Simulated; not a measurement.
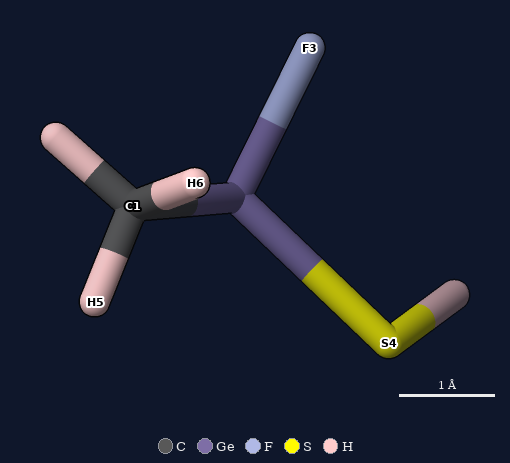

*The structure as given in the input (stick view, seen at a tilt; atoms are numbered from 1 in the order of the input). Sticks mark near contacts.*

Bond lengths as drawn: C–Ge 1.96 Å, C–H 1.09 Å, F–Ge 1.76 Å, Ge–S 2.23 Å and H–S 1.34 Å.

## Molecular dynamics, with input and output: CH4FGeS (part 1 of 2)

CH4FGeS, multiplicity 2, SMILES [CH3][Ge]([F])[SH], computed with UKS r2SCAN/6-31G*.

The geometry comes from this level: PBE0-D4/def2-TZVP. Figures and captions count atoms from 1; the log counts them from 0 in places.

### Output
```
Functional definition: r2SCAN
  name "r2SCAN"
  cite "Furness, Kaplan, Ning, Perdew & Sun, J. Phys. Chem. Lett. 11, 8208 (2020) doi:10.1021/acs.jpclett.0c02405"
  cite "Furness, Kaplan, Ning, Perdew & Sun, J. Phys. Chem. Lett. 11, 9248 (2020) doi:10.1021/acs.jpclett.0c03077"
  parent r2scan
  parameter k0 = 0.174
  parameter k1 = 0.065
  parameter a1 = 4.9479
  exchange = r2scan_x(k0 = k0, k1 = k1, a1 = a1)
  correlation = r2scan_c
1044 factors; their error is unknown
mean field evaluation 1: about -71156.4806 eV, gradient 3.9e1 eV
mean field evaluation 2: about -71144.4667 eV, gradient 6.6e1 eV
mean field evaluation 4: about -71162.5466 eV, gradient 3.9e0 eV
mean field evaluation 8: about -71162.5773 eV, gradient 1.7e-1 eV
mean field evaluation 16: about -71162.5774 eV, gradient 4.8e-5 eV
mean field -71162.57739805 eV, -2615.1764836510 hartree, gradient 4.8e-5 eV, S^2 0.752918; 0 other end points of the search recorded, 0 dependent functions left out
the calculation of the forces begins
reference -71162.57741029 eV, -2615.1764841009 hartree; 34, 33 occupied and 58, 59 virtual orbitals, 1044 factors
md step     0: t =     0.00 fs  T =   437.5 K  F+E_penalty+E_count = -71162.57739805 eV  E_kin = 0.452410 eV  (34 SCF iters)
these checks for a lower state are left out or cut short: starts, cluster_reference, orbital_swaps, neighbouring_geometries, increment
1044 factors; their error is unknown
mean field -71162.57370933 eV, -2615.1763480930 hartree, gradient 2.1e-5 eV, S^2 0.752907; 0 other end points of the search recorded, 0 dependent functions left out
[... from here on the field's lines of each further geometry are left out, up to the last ...]
md step     1: t =     0.50 fs  T =   458.6 K  F+E_penalty+E_count = -71162.57370933 eV  E_kin = 0.474268 eV  (38 SCF iters)
md step     2: t =     1.00 fs  T =   426.0 K  F+E_penalty+E_count = -71162.56072920 eV  E_kin = 0.440556 eV  (39 SCF iters)
md step     3: t =     1.50 fs  T =   411.5 K  F+E_penalty+E_count = -71162.54089477 eV  E_kin = 0.425557 eV  (38 SCF iters)
md step     4: t =     2.00 fs  T =   380.9 K  F+E_penalty+E_count = -71162.51647306 eV  E_kin = 0.393853 eV  (38 SCF iters)
md step     5: t =     2.50 fs  T =   349.2 K  F+E_penalty+E_count = -71162.49303835 eV  E_kin = 0.361071 eV  (37 SCF iters)
md step     6: t =     3.00 fs  T =   311.6 K  F+E_penalty+E_count = -71162.47568285 eV  E_kin = 0.322267 eV  (37 SCF iters)
md step     7: t =     3.50 fs  T =   296.3 K  F+E_penalty+E_count = -71162.46556231 eV  E_kin = 0.306392 eV  (37 SCF iters)
md step     8: t =     4.00 fs  T =   286.4 K  F+E_penalty+E_count = -71162.46032918 eV  E_kin = 0.296134 eV  (36 SCF iters)
md step     9: t =     4.50 fs  T =   285.4 K  F+E_penalty+E_count = -71162.45618104 eV  E_kin = 0.295098 eV  (37 SCF iters)
md step    10: t =     5.00 fs  T =   280.4 K  F+E_penalty+E_count = -71162.45050168 eV  E_kin = 0.289930 eV  (36 SCF iters)
md step    11: t =     5.50 fs  T =   278.2 K  F+E_penalty+E_count = -71162.44139324 eV  E_kin = 0.287731 eV  (36 SCF iters)
md step    12: t =     6.00 fs  T =   294.8 K  F+E_penalty+E_count = -71162.42709873 eV  E_kin = 0.304796 eV  (37 SCF iters)
md step    13: t =     6.50 fs  T =   278.4 K  F+E_penalty+E_count = -71162.40557399 eV  E_kin = 0.287861 eV  (36 SCF iters)
md step    14: t =     7.00 fs  T =   271.6 K  F+E_penalty+E_count = -71162.38011299 eV  E_kin = 0.280817 eV  (37 SCF iters)
md step    15: t =     7.50 fs  T =   276.2 K  F+E_penalty+E_count = -71162.35775784 eV  E_kin = 0.285617 eV  (37 SCF iters)
md step    16: t =     8.00 fs  T =   274.3 K  F+E_penalty+E_count = -71162.34484109 eV  E_kin = 0.283653 eV  (36 SCF iters)
md step    17: t =     8.50 fs  T =   242.5 K  F+E_penalty+E_count = -71162.34341410 eV  E_kin = 0.250733 eV  (37 SCF iters)
md step    18: t =     9.00 fs  T =   268.2 K  F+E_penalty+E_count = -71162.34916573 eV  E_kin = 0.277354 eV  (33 SCF iters)
md step    19: t =     9.50 fs  T =   285.6 K  F+E_penalty+E_count = -71162.35824839 eV  E_kin = 0.295361 eV  (37 SCF iters)
the calculation of the forces begins
reference -71162.36627086 eV, -2615.1687248698 hartree; 34, 33 occupied and 58, 59 virtual orbitals, 1044 factors
1044 factors; their error is unknown
mean field evaluation 192: about -71162.3663 eV, gradient 7.9e-4 eV
mean field -71162.36625839 eV, -2615.1687244117 hartree, gradient 1.9e-5 eV, S^2 0.752784; 1 other end points of the search recorded, 0 dependent functions left out
the calculation of the forces begins
reference -71162.36627086 eV, -2615.1687248698 hartree; 34, 33 occupied and 58, 59 virtual orbitals, 1044 factors
md step    20: t =    10.00 fs  T =   314.8 K  F+E_penalty+E_count = -71162.36625839 eV  E_kin = 0.325482 eV  (34 SCF iters)
```

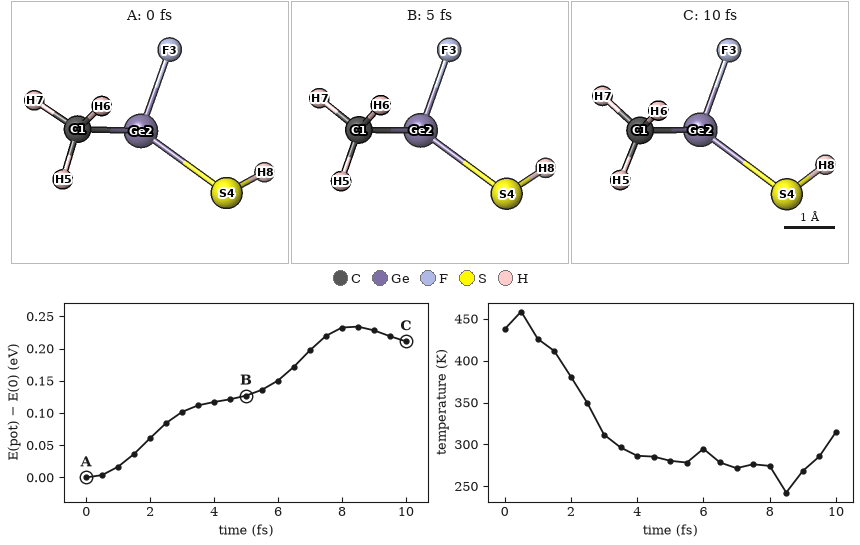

*Frames of the molecular dynamics (ball-and-stick, seen at a tilt) above the curves, on which the letters mark them.*

The trajectory kept here has 21 frames over 10 fs. The temperature starts at 438 K, ranges from 242 to 459 K and averages 279 K over the second half. The potential energy ends 0.211 eV above its first value. After an unweighted best fit of the last frame on the first, the root-mean-square displacement is 0.12 Å.

```
Total energy: -71162.36627086 eV, -2615.1687248698 hartree
Atom 0 at    -0.142414     1.110242    -0.542637 Å, force     1.183324     1.131654    -0.718707 eV/Å
Atom 1 at     0.545489    -0.600965    -0.221785 Å, force    -0.280680    -1.816099    -0.022071 eV/Å
Atom 2 at     1.840308    -0.500719     0.922022 Å, force     0.497900     0.077174     0.559768 eV/Å
Atom 3 at    -1.101540    -1.858371     0.676954 Å, force    -0.069068     0.284110    -0.112424 eV/Å
Atom 4 at    -0.868356     0.991277    -1.336954 Å, force    -0.414323     0.376441    -0.148233 eV/Å
Atom 5 at    -0.475542     1.647600     0.335472 Å, force    -0.360927     0.076860     0.244540 eV/Å
Atom 6 at     0.778747     1.598116    -0.938619 Å, force    -0.757312     0.259528     0.000795 eV/Å
Atom 7 at    -0.215849    -2.714433     1.187753 Å, force     0.201086    -0.389667     0.196333 eV/Å
Dipole moment:    -0.021477     0.232709    -0.259298 e Å
```

### Trajectory as extended XYZ (Å, eV, eV/Å), 21 frames, from step=0 to step=20
```
8
Properties=species:S:1:pos:R:3:forces:R:3 step=0 time_fs=0.0 energy=-71162.57740 temperature=437.5
C    -0.1302    1.1682   -0.5980   -0.0405  -0.0273   0.0195
Ge    0.5459   -0.6356   -0.2368    0.2278   0.0310  -0.1609
F     1.8016   -0.4446    0.9744    0.0719  -0.0108   0.0643
S    -1.0948   -1.8249    0.6925   -0.2904   0.0146   0.0482
H    -1.0079    1.1105   -1.2419   -0.1114  -0.0044  -0.0808
H    -0.3959    1.6217    0.3588   -0.0383   0.0619   0.1109
H     0.6445    1.7610   -1.0828    0.0949   0.0686  -0.0620
H    -0.2710   -2.8134    1.0779    0.0860  -0.1336   0.0610
8
Properties=species:S:1:pos:R:3:forces:R:3 step=1 time_fs=0.5 energy=-71162.57371 temperature=458.6
C    -0.1310    1.1656   -0.5959    0.0053   0.0865   0.4016
Ge    0.5454   -0.6336   -0.2361    0.2162  -0.0507  -0.1399
F     1.8037   -0.4465    0.9717    0.0882  -0.0096   0.0874
S    -1.0956   -1.8266    0.6912   -0.1462  -0.1277   0.1049
H    -0.9934    1.0948   -1.2542   -0.2262   0.0671  -0.0750
H    -0.3945    1.6295    0.3702   -0.0218  -0.1130  -0.2756
H     0.6536    1.7467   -1.0745    0.1263   0.1410  -0.1082
H    -0.2616   -2.8136    1.0846   -0.0418   0.0065   0.0048
8
Properties=species:S:1:pos:R:3:forces:R:3 step=2 time_fs=1.0 energy=-71162.56073 temperature=426.0
C    -0.1318    1.1631   -0.5938    0.0382   0.2035   0.6825
Ge    0.5450   -0.6316   -0.2353    0.2017  -0.1355  -0.1256
F     1.8059   -0.4489    0.9688    0.1065  -0.0070   0.1130
S    -1.0963   -1.8282    0.6897    0.0021  -0.2739   0.1667
H    -0.9803    1.0804   -1.2670   -0.2898   0.1348  -0.0375
H    -0.3932    1.6363    0.3810   -0.0122  -0.2637  -0.6135
H     0.6631    1.7328   -1.0673    0.1287   0.1919  -0.1303
H    -0.2521   -2.8142    1.0915   -0.1751   0.1499  -0.0553
8
Properties=species:S:1:pos:R:3:forces:R:3 step=3 time_fs=1.5 energy=-71162.54089 temperature=411.5
C    -0.1327    1.1606   -0.5912    0.0428   0.3051   0.8786
Ge    0.5446   -0.6296   -0.2344    0.1822  -0.2231  -0.1105
F     1.8082   -0.4515    0.9659    0.1248  -0.0036   0.1378
S    -1.0972   -1.8297    0.6884    0.1522  -0.4176   0.2292
H    -0.9696    1.0674   -1.2784   -0.3058   0.1999   0.0240
H    -0.3922    1.6425    0.3912   -0.0086  -0.3904  -0.8936
H     0.6724    1.7191   -1.0599    0.1211   0.2376  -0.1480
H    -0.2432   -2.8155    1.0987   -0.3089   0.2921  -0.1174
8
Properties=species:S:1:pos:R:3:forces:R:3 step=4 time_fs=2.0 energy=-71162.51647 temperature=380.9
C    -0.1337    1.1580   -0.5881    0.0483   0.3973   1.0281
Ge    0.5443   -0.6276   -0.2335    0.1569  -0.3146  -0.0944
F     1.8104   -0.4543    0.9631    0.1431   0.0002   0.1617
S    -1.0981   -1.8311    0.6872    0.2846  -0.5345   0.2820
H    -0.9606    1.0561   -1.2878   -0.3078   0.2601   0.0834
H    -0.3905    1.6483    0.4004   -0.0110  -0.4982  -1.1223
H     0.6817    1.7050   -1.0519    0.1091   0.2830  -0.1682
H    -0.2346   -2.8155    1.1058   -0.4231   0.4067  -0.1703
8
Properties=species:S:1:pos:R:3:forces:R:3 step=5 time_fs=2.5 energy=-71162.49304 temperature=349.2
C    -0.1346    1.1553   -0.5848    0.0949   0.4841   1.0895
Ge    0.5441   -0.6256   -0.2327    0.1254  -0.4098  -0.0842
F     1.8125   -0.4570    0.9602    0.1645   0.0055   0.1883
S    -1.0988   -1.8327    0.6861    0.3812  -0.6081   0.3178
H    -0.9518    1.0474   -1.2964   -0.3101   0.3099   0.1379
H    -0.3880    1.6527    0.4072   -0.0306  -0.5689  -1.2696
H     0.6913    1.6916   -1.0441    0.0760   0.3096  -0.1738
H    -0.2275   -2.8139    1.1121   -0.5013   0.4777  -0.2061
8
Properties=species:S:1:pos:R:3:forces:R:3 step=6 time_fs=3.0 energy=-71162.47568 temperature=311.6
C    -0.1355    1.1525   -0.5813    0.1613   0.5541   1.0095
Ge    0.5440   -0.6237   -0.2320    0.0926  -0.5036  -0.0810
F     1.8146   -0.4599    0.9570    0.1908   0.0113   0.2188
S    -1.0991   -1.8342    0.6851    0.4355  -0.6382   0.3355
H    -0.9443    1.0394   -1.3050   -0.2771   0.3582   0.2161
H    -0.3850    1.6557    0.4102   -0.0722  -0.5935  -1.3141
H     0.7008    1.6803   -1.0369    0.0086   0.3063  -0.1613
H    -0.2226   -2.8114    1.1170   -0.5395   0.5055  -0.2236
8
Properties=species:S:1:pos:R:3:forces:R:3 step=7 time_fs=3.5 energy=-71162.46556 temperature=296.3
C    -0.1364    1.1499   -0.5775    0.2170   0.5745   0.7995
Ge    0.5440   -0.6219   -0.2313    0.0611  -0.5955  -0.0767
F     1.8167   -0.4629    0.9540    0.2165   0.0165   0.2476
S    -1.0993   -1.8356    0.6842    0.4525  -0.6277   0.3340
H    -0.9383    1.0311   -1.3133   -0.2081   0.4069   0.3163
H    -0.3829    1.6565    0.4092   -0.1299  -0.5653  -1.2536
H     0.7098    1.6697   -1.0301   -0.0684   0.2978  -0.1447
H    -0.2198   -2.8078    1.1203   -0.5408   0.4928  -0.2225
```

Run time: the run behind this (8 atoms in its input) needed 54 s on 4 threads of Intel Xeon Platinum 8488C. Launch command: `dft run in.yaml --threads 4 --pin off --events-out ev --progress --plain --max-ram 10444MiB`. The host was shared, so the time is rough. The program was a development build.
